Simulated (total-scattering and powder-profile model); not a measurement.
# How far must one measure? G(r) of SiO₂ and the range of Q

Stishovite (SiO₂), tetragonal, space group P4₂/mnm (No. 136), with a = 4.177 Å and c = 2.665 Å. G(r) was computed from the structure for X-rays, with the data cut at Q = 8 and 16 Å⁻¹.

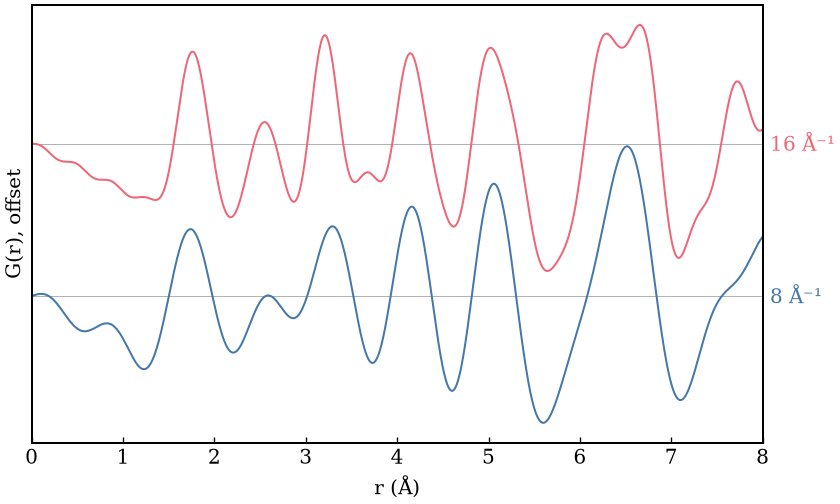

Two distances can be told apart only if they differ by about π/Q_max, which is 0.39 Å at 8 Å⁻¹ and 0.20 Å at 16 Å⁻¹. Thermal motion sets another limit: the pairs at the first distance alone give a peak about 0.38 Å wide, however far the data go. The cut also leaves ripples around every peak, with a period of about 2π/Q_max, 0.79 Å in the lowest curve. They are no distances, though they look like small peaks.
